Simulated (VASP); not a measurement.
# Band structure of SrCl₂

SrCl₂ in the cubic space group Fm3̄m, a = 7.046 Å. The plot shows bands calculated in VASP with the PBE functional (6 × 6 × 6 k-points). Zero is the top of the valence band.

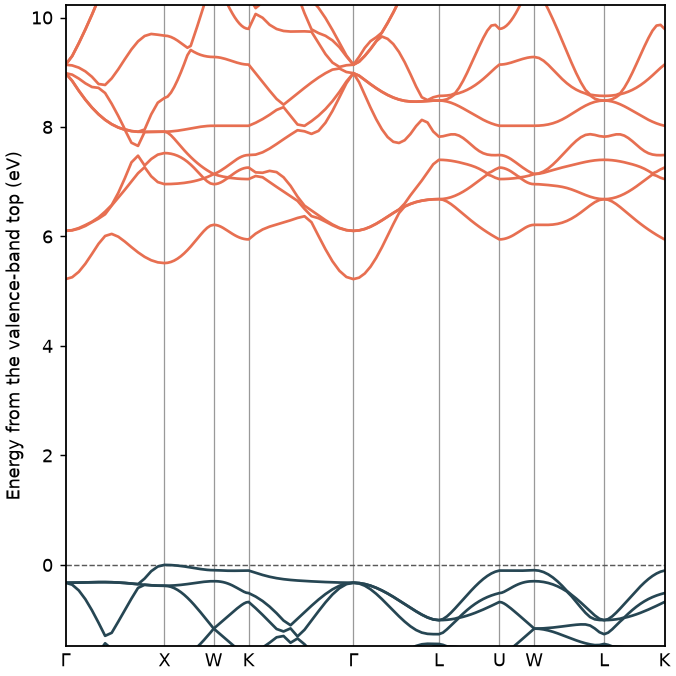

## Read from the plot

1. Where on the path is the highest filled state?
2. Where does the lowest empty state lie?
3. Is the gap on this path direct, and how large is it?

## Answers

1. At X.
2. At Γ.
3. Indirect, 5.22 eV; the smallest vertical gap is 5.51 eV.

Gaps from PBE tend to fall short of measured ones, often by a third or more.

Measured cost: 35 s on 2 MPI ranks of AMD EPYC 9R45 (Zen 5), shared host (VASP, SCF and bands, PBE, SrCl2, 3 atoms, k-mesh 6×6×6, cutoff 400 eV).
